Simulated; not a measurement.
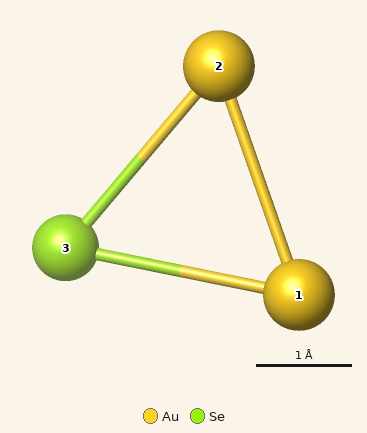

**Figure 1.** The structure as given in the input (ball-and-stick view, seen at a tilt; atoms are numbered from 1 in the order of the input). Sticks mark near contacts. Bond lengths as drawn: Au–Au 2.55 Å and Au–Se 2.56 Å.

## Au₂Se (charge +1): single-point calculation

- system: Au₂Se, charge +1, multiplicity 4
- method: UKS LC-wPBE with omega 0.15 1/bohr/def2-TZVP

The geometry comes from this level: r2SCAN-D4/def2-TZVP.

### Input
```yaml
crystal:
  periodic: [false, false, false]
  atoms:
    - {symbol: Au, position_ang: [-0.332242, 0.715891, -1.248219]}
    - {symbol: Au, position_ang: [-0.924129, -1.017207, 0.527560]}
    - {symbol: Se, position_ang: [1.256372, 0.301317, 0.720659]}
basis:
  gaussian: {orbitals: def2-TZVP, initial_orbitals: start.molden}
total_charge: 1
magnetization: {spin_polarized: true, initial_magnetization: 3}
hamiltonian: {xc: {name: LC-wPBE, parameters: {omega: 0.15/bohr}}}
scf: {omitted_lower_state_checks: [starts]}
output: {orbitals: {seedname: orbitals}}
```

Run as:
```bash
dft run in.yaml --threads 4 --pin off --events-out ev --progress --plain --max-ram 3916MiB
```

### What the program printed
```
Functional definition: LC-wPBE
  name "LC-wPBE"
  cite "Vydrov & Scuseria, J. Chem. Phys. 125, 234109 (2006) doi:10.1063/1.2409292"
  cite "Heyd & Scuseria, J. Chem. Phys. 120, 7274 (2004) doi:10.1063/1.1668634"
  cite "Ernzerhof & Perdew, J. Chem. Phys. 109, 3313 (1998) doi:10.1063/1.476928"
  cite "Perdew, Burke & Ernzerhof, Phys. Rev. Lett. 77, 3865 (1996) doi:10.1103/PhysRevLett.77.3865"
  parent pbe
  parameter omega = 0.4/bohr
  exchange = pbe_x_sr(omega) + exact_x_lr(omega)
  correlation = pbe_c
  with omega = 0.15/bohr from the input
these checks for a lower state are left out or cut short: starts
1103 factors; their error is unknown
90 factors; integrals over basis functions are off by at most 8.2e-5 eV
mean field evaluation 1: about -72720.3969 eV, gradient 7.0e0 eV
mean field evaluation 2: about -72720.5108 eV, gradient 2.1e-1 eV
mean field evaluation 4: about -72720.4763 eV, gradient 8.3e-2 eV
mean field evaluation 8: about -72720.4763 eV, gradient 2.1e-5 eV
mean field -72720.47631526 eV, -2672.4282128767 hartree, gradient 2.1e-5 eV, S^2 3.760875; 0 other end points of the search recorded, 0 dependent functions left out
reference -72720.47631532 eV, -2672.4282128789 hartree; 37, 34 occupied and 91, 94 virtual orbitals, 1103 factors
Total energy: -72720.47631532 eV, -2672.4282128789 hartree
Checks for a lower state left out: starts
```

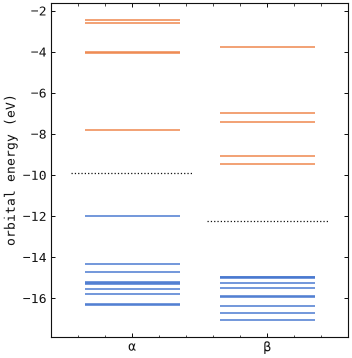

**Figure 2.** Orbital energies near the frontier for α and β spins; the dotted line parts filled from empty levels, and levels within 0.02 eV of each other stand side by side. α: highest filled −11.99 eV, lowest empty −7.82 eV, 4.17 eV apart; β: highest filled −14.95 eV, lowest empty −9.48 eV, 5.47 eV apart.

### Results in brief

```csv
quantity,value
outcome,converged
total energy,−72720.4763 eV
⟨S²⟩,3.761
SCF solution under orbital rotations,stable
HOMO (either spin),−11.99 eV
LUMO (either spin),−9.48 eV
hardware,"4 threads of Intel Xeon @ 2.50GHz, 180 GiB of memory available, shared host"
wall time,6.5 s (CPU time 21 s)
peak memory,0.31 GiB
```
